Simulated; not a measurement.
**Charge state −1 of V_Be-P_C in Be2C (Fm-3m)**

Aim: the structure, spin and electronic states of V_Be-P_C in Be2C (Fm-3m) with charge −1. The model is a cell of 81 host atoms with 1 site emptied and P put on another atom's site.

Program: an electronic-structure code. Level of theory: plane-wave PAW DFT, PBE; relaxation and single points of a defect supercell at fixed charge in a uniform background. Results are calculated unless marked as measured.

## 1. The starting structure

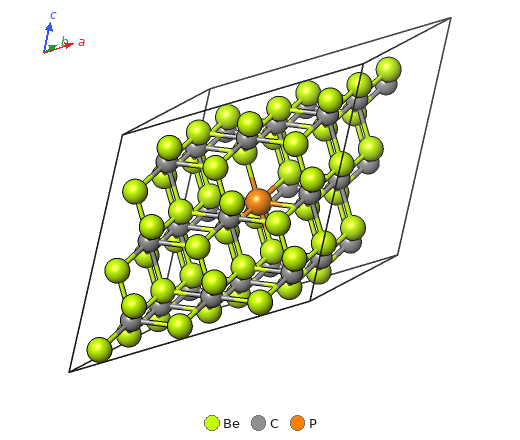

The starting structure, seen from a free direction (beryllium green, carbon grey, phosphorus orange).

The cell holds 80 atoms: 53 Be, 26 C and 1 P. Cell: a = 9.182 Å, b = 9.182 Å, c = 9.182 Å, α = 60.0°, β = 60.0°, γ = 60.0°. It derives from Be2C (space group Fm-3m). Nearest the centre at fractional (0.375, 0.542, 0.375): P50 at 0.94 Å, Be13 at 1.79 Å, Be37 at 1.79 Å, Be10 at 1.79 Å, Be49 at 2.36 Å, Be46 at 2.36 Å, Be23 at 2.36 Å, C44 at 2.36 Å. The cell carries charge −1.

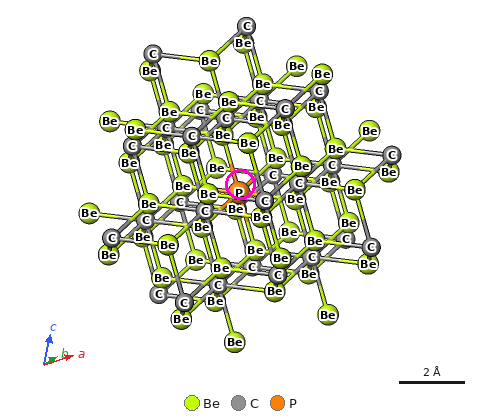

The atoms within 5 Å of the centre. A ring marks the centre wherever it is empty.

Coordinates:

```xyz
80
Lattice="0.0000 6.4926 6.4926 6.4926 0.0000 6.4926 6.4926 6.4926 0.0000" Properties=species:S:1:pos:R:3 pbc="T T T"
Be    3.2463    3.2463    3.2463
Be    1.0821    1.0821    1.0821
C     0.0000    0.0000    0.0000
Be    5.4105    5.4105    3.2463
Be    3.2463    3.2463    1.0821
C     2.1642    2.1642    0.0000
Be    7.5747    7.5747    3.2463
Be    5.4105    5.4105    1.0821
C     4.3284    4.3284    0.0000
Be    5.4105    3.2463    5.4105
Be    3.2463    1.0821    3.2463
C     2.1642    0.0000    2.1642
Be    7.5747    5.4105    5.4105
Be    5.4105    3.2463    3.2463
C     4.3284    2.1642    2.1642
Be    9.7389    7.5747    5.4105
Be    7.5747    5.4105    3.2463
C     6.4926    4.3284    2.1642
Be    7.5747    3.2463    7.5747
Be    5.4105    1.0821    5.4105
C     4.3284    0.0000    4.3284
Be    9.7389    5.4105    7.5747
Be    7.5747    3.2463    5.4105
C     6.4926    2.1642    4.3284
Be   11.9031    7.5747    7.5747
Be    9.7389    5.4105    5.4105
C     8.6568    4.3284    4.3284
Be    3.2463    5.4105    5.4105
Be    1.0821    3.2463    3.2463
C     0.0000    2.1642    2.1642
Be    5.4105    7.5747    5.4105
Be    3.2463    5.4105    3.2463
C     2.1642    4.3284    2.1642
Be    7.5747    9.7389    5.4105
Be    5.4105    7.5747    3.2463
C     4.3284    6.4926    2.1642
Be    5.4105    5.4105    7.5747
Be    3.2463    3.2463    5.4105
C     2.1642    2.1642    4.3284
Be    7.5747    7.5747    7.5747
C     4.3284    4.3284    4.3284
Be    9.7389    9.7389    7.5747
Be    7.5747    7.5747    5.4105
C     6.4926    6.4926    4.3284
Be    7.5747    5.4105    9.7389
Be    5.4105    3.2463    7.5747
C     4.3284    2.1642    6.4926
Be    9.7389    7.5747    9.7389
Be    7.5747    5.4105    7.5747
P     6.4926    4.3284    6.4926
Be   11.9031    9.7389    9.7389
Be    9.7389    7.5747    7.5747
C     8.6568    6.4926    6.4926
Be    3.2463    7.5747    7.5747
Be    1.0821    5.4105    5.4105
C     0.0000    4.3284    4.3284
Be    5.4105    9.7389    7.5747
Be    3.2463    7.5747    5.4105
C     2.1642    6.4926    4.3284
Be    7.5747   11.9031    7.5747
Be    5.4105    9.7389    5.4105
C     4.3284    8.6568    4.3284
Be    5.4105    7.5747    9.7389
Be    3.2463    5.4105    7.5747
C     2.1642    4.3284    6.4926
Be    7.5747    9.7389    9.7389
Be    5.4105    7.5747    7.5747
C     4.3284    6.4926    6.4926
Be    9.7389   11.9031    9.7389
Be    7.5747    9.7389    7.5747
C     6.4926    8.6568    6.4926
Be    7.5747    7.5747   11.9031
Be    5.4105    5.4105    9.7389
C     4.3284    4.3284    8.6568
Be    9.7389    9.7389   11.9031
Be    7.5747    7.5747    9.7389
C     6.4926    6.4926    8.6568
Be   11.9031   11.9031   11.9031
Be    9.7389    9.7389    9.7389
C     8.6568    8.6568    8.6568
```

The host's dielectric constants go in as inputs: 6.98 for the electrons alone, 14.93 with the ions, computed on the host (DFPT, PBE).

The cell's shortest repeat is 9.2 Å.

## 2. Relaxing the atoms, PBE

Each atom starts 0.05 Å or so off its site in a random direction: a symmetric start keeps its symmetry, and would miss off-centre moves and Jahn–Teller distortions. Forces are taken at the zone centre alone. The cell holds 1 electron more than the neutral one, with a uniform background that keeps it neutral on the whole.

The input, qm1.relax/input.yaml:

```yaml
crystal:
  lattice:
    - [0.0, 2.16419706, 2.16419706]
    - [2.16419706, 0.0, 2.16419706]
    - [2.16419706, 2.16419706, 0.0]
  atoms:
    - { symbol: Be, position: [0.75, 0.75, 0.75] }
    - { symbol: Be, position: [0.25, 0.25, 0.25] }
    - { symbol: C, position: [0.0, 0.0, 0.0] }
  supercell: [3, 3, 3]
  defects: [{ vacancy: 40 }, { substitution: { at: 50, symbol: P } }]
total_charge: -1
basis:
  ecutwfc: 420
  xc_grid: 2
hamiltonian:
  xc: pbe
kpoints:
  mp_grid: { grid: [1, 1, 1] }
scf:
  occupations: { method: fixed }
  max_iter: 60
output:
  forces: true
  charged_corrections:
    epsilon: 6.98
    static_epsilon: 14.93
    defect_position: [0.375, 0.541667, 0.375]
relax:
  f_tol: 0.02
  max_steps: 80
  random_displacement: { amplitude: 0.05, seed: 9410 }
checkpoint:
  write: "../qm1.relax.run"
  compress: false
  write_wavefunctions: true
  write_every: 100000
```

Run with:

```
dft run input.yaml --threads 2 --pin off --max-ram 3768MiB --backend cpu --events-out ev --progress --plain --runs-dir out
```

Numbers of over 12 decimals in the logs are rounded to 6 here.

Log:

```text
[... repeated set-up lines and file paths are left out, and long positions are rounded to six places ...]
Engine: dft, aarch64-unknown-linux-gnu
Pseudopotentials: kind: paw
Pseudopotential: Be, paw, valence charge 2, recommended cutoff 420 eV (normal), Be.paw
Pseudopotential: C, paw, valence charge 4, recommended cutoff 420 eV (normal), C.paw
Pseudopotential: P, paw, valence charge 5, recommended cutoff 420 eV (normal), P.paw
Functional definition: PBE
  parameter kappa = 0.804
  parameter beta = 0.066725
  exchange = pbe_x(kappa = kappa, mu = beta*pi^2/3)
  correlation = pbe_c(beta = beta)
Crystal: 80 atoms, lattice volume = 547.374 Å³
Basis set: ecut = 420 eV, 10777 PW (Γ), exchange–correlation on 128×128×128 points (8 copies of the dense FFT grid, shifted against one another)
Bands: 188, of which v1, the nominal top of the filled ones, is band 108 counted from 1 (107 counted from 0)
Symmetry: 1 space group operations
k-points: 1
Non-local potential: Be, projectors of the file, l = 0: 2, l = 1: 2, l = 2: 1
Non-local potential: C, projectors of the file, l = 0: 2, l = 1: 2, l = 2: 1
Non-local potential: P, projectors of the file, l = 0: 2, l = 1: 2, l = 2: 2
PAW form: soft (Blöchl's): semilocal exchange-correlation on the pseudo side does not see the compensation charge
PAW one-centre angular grid: Be, 110 points (default); XC on 64 Gauss nodes
PAW one-centre angular grid: C, 110 points (default); XC on 64 Gauss nodes
PAW one-centre angular grid: P, 110 points (default); XC on 64 Gauss nodes
Initial density: superposition of atomic densities (neutral atoms scaled as one to the charged cell's electrons: chi_scale 0, normalization atom), corrected by the library's trained network
Initial wavefunctions: pseudopotential atomic-orbital guess
Functional: x = pbe(κ = 0.804, μ = 0.219515), c = pbe(β = 0.066725)
SCF iter   1: F=—  HF=-12187.592022 eV  |F-HF|=—  |Δ(HF+E_count)|=         —  Δρ=7.73e-3  dr2=5.72e-1  ethr=1.77e-3  ⟨swp⟩=6.0  Hψ=924  notcnv=0  defer=78
preconditioner: auto → Resta (q_TF=auto, 2.337 Å⁻¹)  ε∞=3.9  [insulator: Δε(μ)=1.822 eV  Ē_g=13.723 eV  n_scr=112 (ndim 8)  ℏωp=23.3 eV  f_vac=0.000  ε∞_Penn≈3.9]
SCF iter   2: F=—  HF=-12187.448425 eV  |F-HF|=—  |Δ(HF+E_count)|=   1.44e-1  Δρ=2.46e-3  dr2=5.20e-2  ethr=2.65e-4  ⟨swp⟩=2.0  Hψ=232  notcnv=0  defer=78
SCF iter   3: F=—  HF=-12187.436787 eV  |F-HF|=—  |Δ(HF+E_count)|=   1.16e-2  Δρ=1.05e-3  dr2=5.86e-3  ethr=2.41e-5  ⟨swp⟩=3.0  Hψ=202  notcnv=0  defer=78
SCF iter   4: F=—  HF=-12187.436274 eV  |F-HF|=—  |Δ(HF+E_count)|=   5.13e-4  Δρ=2.66e-4  dr2=5.00e-4  ethr=2.71e-6  ⟨swp⟩=3.0  Hψ=298  notcnv=0  defer=78
SCF iter   5: F=—  HF=-12187.436197 eV  |F-HF|=—  |Δ(HF+E_count)|=   7.67e-5  Δρ=6.34e-5  dr2=2.07e-5  ethr=2.31e-7  ⟨swp⟩=2.0  Hψ=208  notcnv=0  defer=78
SCF iter   6: F=-12187.436202 eV  HF=-12187.436203 eV  |F-HF|=8.78e-7  |Δ(HF+E_count)|=   5.73e-6  Δρ=1.87e-5  dr2=2.42e-6  ethr=4.63e-9  ⟨swp⟩=4.0  Hψ=452  notcnv=0
SCF 1 converged in 6 iterations: F = -12187.436202 eV  dr2 = 2.42e-6
  greatest PAW one-centre occupation: 0.807 electrons in one spin orbital (limit 2), on the P atom at site 49 (counted from 0), in its partial waves of l = 0
relax step   1: F+E_penalty+E_count = -12187.43620212 eV  Δ(F+E_penalty+E_count) = +0.000e0 eV  max|allowed force component| = 2.969e0 eV/Å  Δτ_max = 0.0000 Å  (6 SCF iters, dr2 threshold 1.00e-5 eV, accepted)
[... the SCF cycles and remarks between the steps are left out from here to the last step ...]
relax step   2: F+E_penalty+E_count = -12190.41355977 eV  Δ(F+E_penalty+E_count) = -2.977e0 eV  max|allowed force component| = 1.492e0 eV/Å  Δτ_max = 0.1041 Å  (5 SCF iters, dr2 threshold 1.00e-4 eV, accepted)
relax step   3: F+E_penalty+E_count = -12191.49958014 eV  Δ(F+E_penalty+E_count) = -1.086e0 eV  max|allowed force component| = 4.224e-1 eV/Å  Δτ_max = 0.2000 Å  (5 SCF iters, dr2 threshold 1.00e-4 eV, accepted)
relax step   4: F+E_penalty+E_count = -12191.60922331 eV  Δ(F+E_penalty+E_count) = -1.096e-1 eV  max|allowed force component| = 4.271e-2 eV/Å  Δτ_max = 0.0744 Å  (5 SCF iters, dr2 threshold 1.43e-5 eV, accepted)
SCF iter   1: F=—  HF=-12191.610123 eV  |F-HF|=—  |Δ(HF+E_count)|=         —  Δρ=3.00e-4  dr2=8.19e-4  ethr=5.44e-6  ⟨swp⟩=4.0  Hψ=352  notcnv=0  defer=78
SCF iter   2: F=—  HF=-12191.609917 eV  |F-HF|=—  |Δ(HF+E_count)|=   2.06e-4  Δρ=1.40e-4  dr2=1.24e-4  ethr=3.79e-7  ⟨swp⟩=2.0  Hψ=198  notcnv=0  defer=75
SCF iter   3: F=—  HF=-12191.609851 eV  |F-HF|=—  |Δ(HF+E_count)|=   6.55e-5  Δρ=3.06e-5  dr2=4.89e-6  ethr=5.76e-8  ⟨swp⟩=2.0  Hψ=195  notcnv=0  defer=74
SCF iter   4: F=—  HF=-12191.610408 eV  |F-HF|=—  |Δ(HF+E_count)|=   5.56e-4  Δρ=7.38e-6  dr2=3.16e-7  ethr=2.26e-9  ⟨swp⟩=2.0  Hψ=222  notcnv=0  defer=74
SCF iter   5: F=-12191.610408 eV  HF=-12191.610408 eV  |F-HF|=1.47e-9  |Δ(HF+E_count)|=   4.49e-8  Δρ=1.95e-6  dr2=1.76e-8  ethr=4.63e-11  ⟨swp⟩=4.0  Hψ=455  notcnv=0
SCF 5 converged in 5 iterations: F = -12191.610408 eV  dr2 = 1.76e-8
relax step   5: F+E_penalty+E_count = -12191.61040769 eV  Δ(F+E_penalty+E_count) = -1.184e-3 eV  max|allowed force component| = 3.889e-3 eV/Å  Δτ_max = 0.0055 Å  (5 SCF iters, accepted)
NSCF: frozen V_eff on 1 k-points
the band table was solved once a step of the walk had ended and its energy, with any forces and stress, was formed, with the checks that follow a solve (1157 applications of the Hamiltonian). They found nothing against the state; [...]
SCF converged after 5 iterations
Free energy (F): -12191.610408 eV
Harris-Foulkes:  -12191.610408 eV  (|F-HF|=1.47e-9)
Internal energy: -12191.610408 eV  (E = F + TS)
E sigma→0 (E₀):  -12191.610408 eV
Fermi energy:    9.835651 eV
--- Per-component energies (eV) ---
  E_band       = 719.830191
  E_kinetic    = 3688.344988
  E_local      = -2391.693221  (includes V_loc(G=0)·N_el)
  E_nonlocal   = 953.716140
  E_hartree    = 763.138276
  E_xc         = -2422.175833
  E_vxc        = -2795.692865  (∫ρ·V_xc dr)
  E_paw        = -6311.401374  (= ΣΔE_a)
  E_vpaw       = -261.121008  (= ΣTr[D̂ρ^β])
  E_aug_tail   = 0.000197  (compensation charges beyond the density's cutoff)
  E_ewald      = -6471.539582
  E_smearing   = -0.000000  (= −TS)
  E_closure    = 0.000000  (closes the sum)
  E_deformation_potential = -19.594535  (in the stress; not in F)
  Σ components = -12191.610408   (vs F -12191.610408, Δ=0.00e0)
--- Forces (eV/Å), atoms counted from 1 ---
  atom   1  Be    -0.00045059     0.00048689    -0.00020422
  atom   2  Be     0.00088891    -0.00089015     0.00086486
  [... 7 atoms left out ...]
  atom  10  Be     0.00052307     0.00024952     0.00047527
  [... 2 atoms left out ...]
  atom  13  Be    -0.00081838    -0.00085747     0.00048644
  [... 9 atoms left out ...]
  atom  23  Be    -0.00062814     0.00039357     0.00100658
  [... 13 atoms left out ...]
  atom  37  Be     0.00012634     0.00027619    -0.00020136
  [... 3 atoms left out ...]
  atom  41  C      0.00134181     0.00388854     0.00063821
  [... 2 atoms left out ...]
  atom  44  C     -0.00345326    -0.00014117     0.00059239
  [... 1 atom left out ...]
  atom  46  Be     0.00138451     0.00034900    -0.00053168
  [... 2 atoms left out ...]
  atom  49  Be    -0.00047860    -0.00074128    -0.00008236
  atom  50  P     -0.00326152     0.00263754    -0.00242770
  [... 17 atoms left out ...]
  atom  68  C      0.00133236    -0.00087030    -0.00321352
  [... 12 atoms left out ...]
  max |Σ_I F_I| component: 3.22e-5 eV/Å
--- Charged-cell corrections in eV (Makov–Payne, q = -1.000 e, ε = 14.930) ---
  F (periodic)     = -12191.610408  (uncorrected; the corrections below are reported, never added to it)
  E_corr1          = +0.170271  (monopole, q²α_M/2εL)
  F Makov-Payne    = -12191.440137  (F + E_corr1; no measured alignment; for a localised charge, not one spread in a band: unchecked)
  no potential alignment in this run, which stands beside a crystal: run the host's input off dft write-host-input, and read the two finished runs by dft place-levels (neither reads a slab, a wire or a sheet, whose cell leaves a vacuum)
--- Band table (eV) ---
  k-point 0: bands = ["-5.3903", "-3.7572", "-3.7479", "-3.7479", [... 180 left out ...] "19.8910", "19.9545", "20.0396", "20.0396"]
--- Relaxed structure (5 steps of the walk, 5 accepted, 0 SCFs on fresh bases) ---
  F+E_penalty+E_count = -12191.61040769 eV   max|allowed force component| = 3.889e-3 eV/Å
  atoms:
    - { symbol: Be, position: [0.250416, 0.247961, 0.249020] }
    - { symbol: Be, position: [0.083388, 0.082934, 0.081988] }
    [... 7 atoms left out ...]
    - { symbol: Be, position: [0.245692, 0.568144, 0.244287] }
    [... 2 atoms left out ...]
    - { symbol: Be, position: [0.245686, 0.568146, 0.607101] }
    [... 9 atoms left out ...]
    - { symbol: Be, position: [0.064846, 0.754277, 0.423048] }
    [... 13 atoms left out ...]
    - { symbol: Be, position: [0.608487, 0.568149, 0.244287] }
    [... 3 atoms left out ...]
    - { symbol: C, position: [0.327426, 0.327819, 0.326016] }
    [... 2 atoms left out ...]
    - { symbol: C, position: [0.327421, 0.327818, 0.683952] }
    [... 1 atom left out ...]
    - { symbol: Be, position: [0.424450, 0.754271, 0.063453] }
    [... 2 atoms left out ...]
    - { symbol: Be, position: [0.424438, 0.754283, 0.423042] }
    - { symbol: P, position: [0.338863, 0.651412, 0.337475] }
    [... 17 atoms left out ...]
    - { symbol: C, position: [0.685363, 0.327815, 0.326018] }
    [... 12 atoms left out ...]
```

The job ended after 24 s (2 threads of Arm Neoverse V1, shared host; peak memory 0.68 GiB).

The steps of the relaxation:

```
step  energy less that of the first step (eV)  largest force component (eV/Å)
   1                                   0.0000                          2.9694
   2                                  -2.9774                          1.4918
   3                                  -4.0634                          0.4224
   4                                  -4.1730                          0.0427
   5                                  -4.1742                          0.0039
```

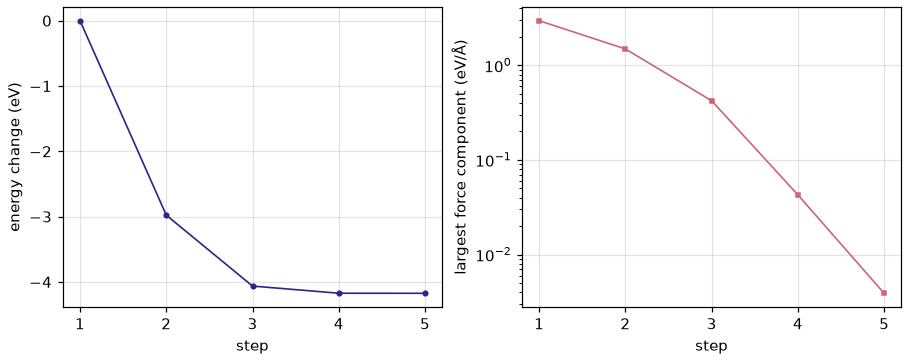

Energy and largest force along the relaxation.

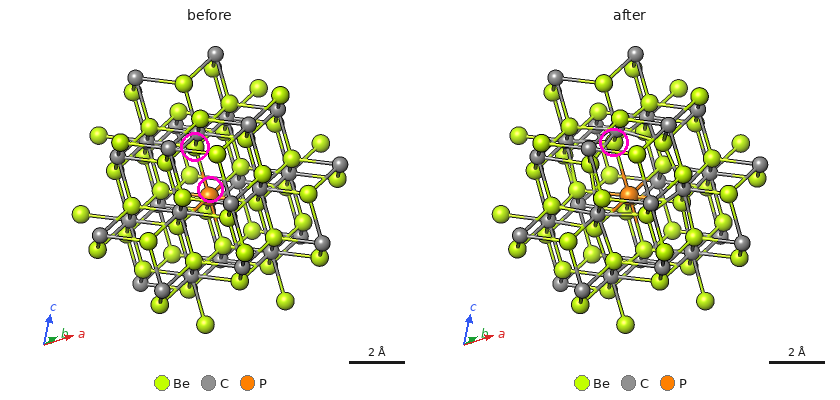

Before and after: the atoms that start within 5 Å of the centre. Be13, which moves most, is ringed if it is among them. A ring with no atom in it marks the empty centre.

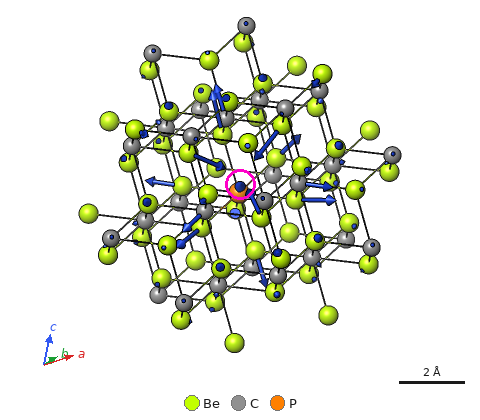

Displacements in the relaxation from the typed sites near the centre, exaggerated, the mean shift taken out; the longest in the cell stands for 0.19 Å. A ring marks the centre wherever it is empty.

The atoms that moved most (Å, from the sites as typed, ahead of the random displacement, the mean shift of all atoms taken out):

```
atom      dx      dy      dz  length
Be13   0.064   0.128  -0.128   0.192
Be10  -0.128  -0.064  -0.128   0.191
Be37  -0.128   0.128   0.064   0.191
 Be4  -0.001   0.001   0.187   0.187
Be28   0.187   0.001  -0.001   0.187
Be31  -0.001  -0.187  -0.001   0.187
Be23   0.077  -0.077  -0.093   0.144
Be46  -0.093  -0.077   0.077   0.144
```

The largest force component ends at 0.0039 eV/Å, within the tolerance of 0.02 eV/Å. The energy fell by 4.17 eV, counted from the randomly displaced start.

The atoms nearest to the centre after the run:

```
atom  distance (Å)
 P50         0.823
Be13         1.926
Be37         1.937
Be10         1.937
 C44         2.478
Be49         2.482
Be23         2.482
 C68         2.487
 C41         2.487
Be46         2.491
```

(Continued in part 2 of 2.)

[Logs are printed without paths, hosts, clocks, repeated set-up lines and the standing remarks that a program may print on its own settings, such as how far it seeks lower states.]

[Hosts, paths, dates, database ids (printed as entryN), source tags and the programs' standing remarks are cut or masked in the printed files.]

[A defect's name tells the site on which it was built; relaxed atoms can leave that site.]

[For some hosts the program warned that the k-mesh of the response run may be too coarse for force constants and the static dielectric constant; such warnings are not shown here.]
